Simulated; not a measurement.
**Single-point calculation, with input and output: ZrCu₅**

ZrCu₅ (F-43m, 6 atoms in the cell), computed with DFT PBEsol, scalar-relativistic, plane waves, PAW, no spin polarisation.

The structure derives from an entry of the Crystallography Open Database. Figures and captions count atoms from 1; the log counts them from 0 in places.

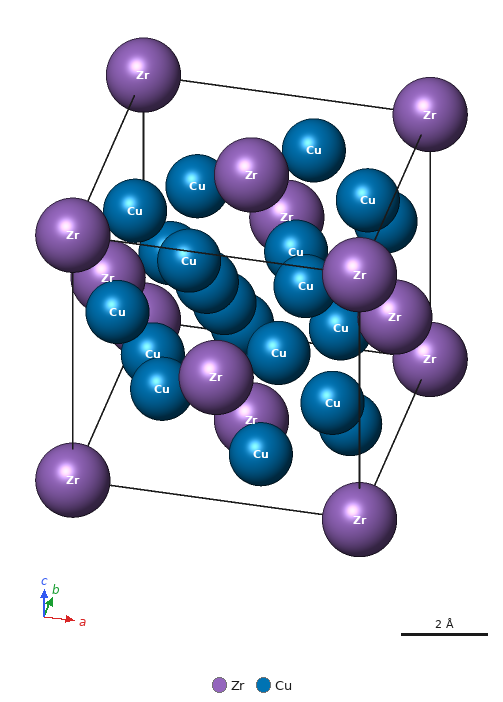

The structure as given in the input (spheres-only view of the cell 4 times as large as that of the calculation, set on its symmetry axes, seen at an oblique angle). An atom can appear more than once, as a periodic image.

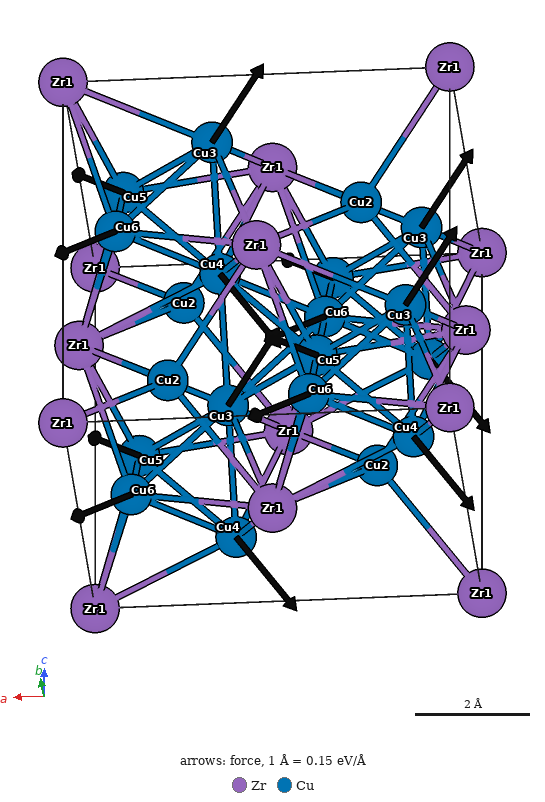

Forces on the atoms as black arrows (ball-and-stick view of the cell 4 times as large as that of the calculation, set on its symmetry axes, seen at an oblique angle; atoms are numbered from 1 in the order of the input). The largest act on Cu3, Cu4, Cu5, Cu6 (0.26 eV/Å). The geometry is not a stationary point of this energy.

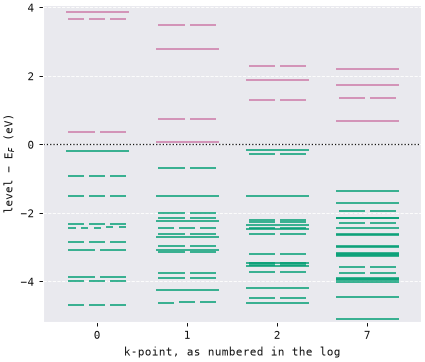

Kohn–Sham levels near the Fermi level (dotted) at the few k-points that the log prints; levels within 0.02 eV of each other stand side by side. The system is metallic on the full mesh.

The input and output of the run follow.

## Input
```yaml
crystal:
  lattice:
    - [0.0, 3.435, 3.435]
    - [3.435, 0.0, 3.435]
    - [3.435, 3.435, 0.0]
  atoms:
    - { symbol: Zr, position: [0.0, 0.0, 0.0] }
    - { symbol: Cu, position: [0.75, 0.75, 0.75] }
    - { symbol: Cu, position: [0.375, 0.875, 0.375] }
    - { symbol: Cu, position: [0.375, 0.375, 0.875] }
    - { symbol: Cu, position: [0.375, 0.375, 0.375] }
    - { symbol: Cu, position: [0.875, 0.375, 0.375] }
basis:
  ecutwfc: 420
kpoints:
  mp_grid: { grid: [4, 4, 4] }
hamiltonian:
  xc: pbesol
scf:
  occupations: { method: gaussian, width: 0.1 }
output:
  forces: true
  stress: true
  eigenvalues: true
```

Launch command:
```bash
dft run input.yaml --threads 1 --pin off --max-ram 2560MiB --backend cpu --events-out ev --progress --plain --runs-dir out
```

## Output
```
Engine: dft, aarch64-unknown-linux-gnu
Pseudopotentials: kind: paw
Pseudopotential: Zr, paw, valence charge 12, recommended cutoff 420 eV (normal), Zr.paw
Pseudopotential: Cu, paw, valence charge 19, recommended cutoff 420 eV (normal), Cu.paw
Functional definition: PBEsol
  exchange = pbesol_x
  correlation = pbesol_c
Crystal: 6 atoms, lattice volume = 81.061 Å³
Basis set: ecut = 420 eV, 1591 PW (Γ), exchange–correlation on 72×72×72 points (8 copies of the dense FFT grid, shifted against one another)
Bands: 65, of which v1, the nominal top of the filled ones, is band 54 counted from 1 (53 counted from 0)
Symmetry: 24 space group operations
Space group: F-43m (ITA 216), of the structure as read, at distance tolerance 4.3e-5 Å
k-points: 8 of 64 (time reversal used)
Non-local potential: Zr, projectors of the file, l = 0: 3, l = 1: 2, l = 2: 2, l = 3: 2
Non-local potential: Cu, projectors of the file, l = 0: 3, l = 1: 2, l = 2: 3, l = 3: 1
PAW form: soft (Blöchl's): semilocal exchange-correlation on the pseudo side does not see the compensation charge
PAW frozen core: Zr, regenerated for the run's functional, and the local potential with it (the file was generated under x = pbe(κ = 0.804, μ = 0.2195149727645171), c = pbe(β = 0.06672455060314922))
PAW frozen core: Cu, regenerated for the run's functional, and the local potential with it (the file was generated under x = pbe(κ = 0.804, μ = 0.2195149727645171), c = pbe(β = 0.06672455060314922))
PAW one-centre angular grid: Zr, 590 points (default); XC on 64 Gauss nodes
PAW one-centre angular grid: Cu, 590 points (default); XC on 64 Gauss nodes
Initial density: superposition of atomic densities (neutral atoms: chi_scale 0, normalization atom), corrected by the library's trained network
Initial wavefunctions: pseudopotential atomic-orbital guess
Functional: x = pbesol(κ = 0.804, μ = 0.12345679012345678), c = pbesol(β = 0.046)
SCF iter   1: F=—  HF=-37073.270340 eV  |F-HF|=—  |Δ(HF+E_count)|=         —  Δρ=1.69e-2  dr2=1.36e-1  ethr=1.77e-3  ⟨swp⟩=5.5  Hψ=1580  notcnv=0  defer=10
preconditioner: auto → Resta (q_TF=auto, 2.858 Å⁻¹)  ε∞=11.8  [insulator: Δε(μ)=0.127 eV  Ē_g=10.124 eV  σ=0.100 eV  W_gap=0.61  n_scr=26 (ndim 8)  ℏωp=33.3 eV  f_vac=0.000  D(μ)=3.80/eV (n_scr^D=26)  ε∞_Penn≈11.8]
SCF iter   2: F=—  HF=-37073.247753 eV  |F-HF|=—  |Δ(HF+E_count)|=   2.26e-2  Δρ=1.76e-3  dr2=2.56e-3  ethr=1.27e-4  ⟨swp⟩=2.0  Hψ=854  notcnv=0  defer=38
SCF iter   3: F=—  HF=-37073.246756 eV  |F-HF|=—  |Δ(HF+E_count)|=   9.97e-4  Δρ=1.79e-3  dr2=2.34e-3  ethr=2.39e-6  ⟨swp⟩=2.2  Hψ=755  notcnv=0  defer=15
automatic band count: iteration 3 solves 62 bands in place of 65: the levels show a gap, and the empty bands left out lie too high to hold charge; the band table lists the bands solved (type scf.n_extra_bands for more)
SCF iter   4: F=—  HF=-37073.246253 eV  |F-HF|=—  |Δ(HF+E_count)|=   5.03e-4  Δρ=2.22e-4  dr2=5.20e-5  ethr=2.19e-6  ⟨swp⟩=2.4  Hψ=636  notcnv=0  defer=15
SCF iter   5: F=—  HF=-37073.246289 eV  |F-HF|=—  |Δ(HF+E_count)|=   3.57e-5  Δρ=2.83e-4  dr2=5.06e-5  ethr=4.86e-8  ⟨swp⟩=2.0  Hψ=872  notcnv=0  defer=15
SCF iter   6: F=—  HF=-37073.246278 eV  |F-HF|=—  |Δ(HF+E_count)|=   1.08e-5  Δρ=5.76e-5  dr2=1.83e-6  ethr=4.72e-8  ⟨swp⟩=2.1  Hψ=660  notcnv=0  defer=15
SCF iter   7: F=-37073.246279 eV  HF=-37073.246280 eV  |F-HF|=1.35e-7  |Δ(HF+E_count)|=   1.35e-6  Δρ=1.08e-5  dr2=8.39e-8  ethr=9.35e-11  ⟨swp⟩=6.1  Hψ=2220  notcnv=0
SCF 1 converged in 7 iterations: F = -37073.246279 eV  dr2 = 8.39e-8
  greatest PAW one-centre occupation: 1.000 electrons in one spin orbital (limit 2), on the Cu atom at site 1 (counted from 0), in its partial waves of l = 0
SCF converged after 7 iterations
Free energy (F): -37073.246279 eV
Harris-Foulkes:  -37073.246280 eV  (|F-HF|=1.35e-7)
Internal energy: -37073.228821 eV  (E = F + TS)
E sigma→0 (E₀):  -37073.237550 eV
Entropy (-TS):   -0.017459 eV (-2.910 meV/atom)
Fermi energy:    16.149329 eV
--- Per-component energies (eV) ---
  E_band       = -1941.397082
  E_kinetic    = 1831.948526
  E_local      = -22865.023954  (includes V_loc(G=0)·N_el)
  E_nonlocal   = 2024.367543
  E_hartree    = 10071.493812
  E_xc         = -607.338009
  E_vxc        = -769.573303  (∫ρ·V_xc dr)
  E_paw        = -11019.252349  (= ΣΔE_a)
  E_vpaw       = -2306.086936  (= ΣTr[D̂ρ^β])
  E_aug_tail   = 0.001332  (compensation charges beyond the density's cutoff)
  E_ewald      = -16510.622454
  E_core_change = 1.196731  (= ΣΔE_core)
  E_smearing   = -0.017459  (= −TS)
  E_closure    = -0.000000  (closes the sum)
  Σ components = -37073.246279   (vs F -37073.246279, Δ=0.00e0)
--- Forces (eV/Å), atoms counted from 1 ---
  atom   1  Zr     0.00000000    -0.00000000    -0.00000000
  atom   2  Cu    -0.00000000    -0.00000000     0.00000000
  atom   3  Cu    -0.15089723     0.15089723    -0.15089723
  atom   4  Cu    -0.15089723    -0.15089723     0.15089723
  atom   5  Cu     0.15089723     0.15089723     0.15089723
  atom   6  Cu     0.15089723    -0.15089723    -0.15089723
  max |Σ_I F_I| component: 2.78e-17 eV/Å
--- Stress (GPa, compression-positive) ---
       -5.331298       0.000000      -0.000000
       -0.000000      -5.331298       0.000000
       -0.000000       0.000000      -5.331298
  P = ⅓ Tr σ = -5.3313 GPa (-53.313 kbar)
--- Band table (eV; the first three rows and the last of 8) ---
  k-point 0: bands = ["-96.3676", "-96.3487", "-96.3487", "-96.3487", "-96.1692", "-53.9560", "-53.9149", "-53.9149", "-53.9149", "-53.9020", "-53.9020", "-53.8473", "-53.8473", "-53.8473", "-53.7957", "-53.7957", "-53.7957", "-53.6817", "-53.6817", "-53.6817", "-32.8985", "-10.9542", "-10.9542", "-10.9542", "7.3621", "10.9328", "11.4542", "11.4542", "11.4542", "12.1592", "12.1592", "12.1592", "12.2727", "12.2727", "13.0787", "13.0787", "13.3049", "13.3049", "13.3049", "13.7143", "13.7143", "13.7143", "13.7305", "13.7305", "13.8197", "13.8197", "13.8197", "14.6510", "14.6510", "14.6510", "15.2142", "15.2142", "15.2142", "15.9497", "16.5006", "16.5006", "19.8171", "19.8171", "19.8171", "20.0041", "23.4617", "23.4617"]
  k-point 1: bands = ["-96.3656", "-96.3507", "-96.3487", "-96.3487", "-96.1692", "-53.9430", "-53.9103", "-53.9103", "-53.9082", "-53.8969", "-53.8969", "-53.8548", "-53.8548", "-53.8473", "-53.8155", "-53.7980", "-53.7980", "-53.6819", "-53.6817", "-53.6817", "-32.8982", "-10.9620", "-10.9548", "-10.9548", "8.0124", "10.9766", "11.5327", "11.5405", "11.5405", "11.8919", "12.2579", "12.2579", "12.3835", "12.3835", "13.0185", "13.0185", "13.0626", "13.1794", "13.1794", "13.4602", "13.5287", "13.5287", "13.7002", "13.7110", "13.7110", "13.9194", "14.0037", "14.0037", "14.1462", "14.1462", "14.6510", "15.4624", "15.4624", "16.2146", "16.8788", "16.8788", "18.9426", "19.6299", "19.6299", "20.7309", "22.3738", "22.3738"]
  k-point 2: bands = ["-96.3629", "-96.3534", "-96.3487", "-96.3487", "-96.1691", "-53.9332", "-53.9083", "-53.9083", "-53.8837", "-53.8794", "-53.8794", "-53.8722", "-53.8722", "-53.8499", "-53.8473", "-53.8001", "-53.8001", "-53.6820", "-53.6817", "-53.6817", "-32.8978", "-10.9698", "-10.9554", "-10.9554", "9.3552", "10.1303", "11.5298", "11.6568", "11.6568", "11.9681", "12.4182", "12.4182", "12.5922", "12.6282", "12.6282", "12.6783", "12.7020", "12.7020", "12.9661", "12.9661", "13.5466", "13.5466", "13.6863", "13.7130", "13.7130", "13.8064", "13.8720", "13.8720", "13.9326", "13.9326", "14.6509", "15.8595", "15.8595", "15.9803", "17.4596", "17.4596", "18.0399", "18.4487", "18.4487", "22.5603", "22.6151", "22.6151"]
  k-point 7: bands = ["-96.3582", "-96.3582", "-96.3487", "-96.3487", "-96.1692", "-53.9055", "-53.9054", "-53.9006", "-53.9002", "-53.8772", "-53.8772", "-53.8726", "-53.8726", "-53.8539", "-53.8539", "-53.8077", "-53.8077", "-53.6819", "-53.6817", "-53.6817", "-32.8976", "-10.9643", "-10.9629", "-10.9591", "10.3464", "10.4487", "11.0688", "11.6883", "12.1243", "12.1791", "12.2079", "12.2498", "12.3833", "12.3881", "12.5672", "12.5753", "12.8988", "12.9317", "12.9543", "12.9898", "13.1438", "13.1888", "13.5016", "13.5463", "13.7160", "13.8570", "13.8671", "13.9883", "14.0093", "14.1940", "14.2005", "14.4480", "14.7960", "16.8288", "17.4924", "17.5007", "17.8975", "18.3485", "20.2933", "21.3387", "22.4604", "23.6173"]
```

## Summary

- outcome: converged
- space group (tolerance 0.01 Å): F-43m (216)
- electrons treated: 107
- free energy: −37073.2463 eV
- Fermi energy: 16.149 eV
- gap on the k-point mesh: none (metallic)
- pressure: −5.33 GPa
- largest force (length of the vector): 0.261 eV/Å
- hardware: 1 thread of Arm Neoverse V2, 24 GiB of memory available, shared host
- wall time: 3.5 s
- peak memory: 0.33 GiB

## Notes

The cell is under a tension of 5.3 GPa at this level, so it is not at its equilibrium volume.
